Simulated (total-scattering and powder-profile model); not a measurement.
# Pair distribution function of CrSe₂

CrSe₂, trigonal, space group P3̄m1 (No. 164); a = 3.528 Å and c = 5.773 Å (computed by DFT). The reduced pair distribution function G(r) below was computed from this structure for neutrons, with data up to Q = 25 Å⁻¹.

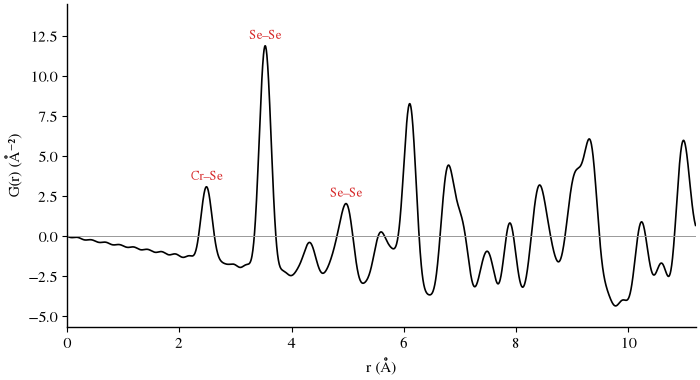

Cr–Se pairs make the first peak, at 2.48 Å. In the structure Cr has six Se neighbours at 2.49 Å. Next come Se–Se pairs at 3.51 to 3.56 Å and Cr–Cr pairs at 3.53 Å. Below the first distance there are no pairs, so G(r) falls along −4πρ₀r, here with ρ₀ = 0.048 atoms/Å³; the ripples on that line and between the peaks come from the cut at Q = 25 Å⁻¹.
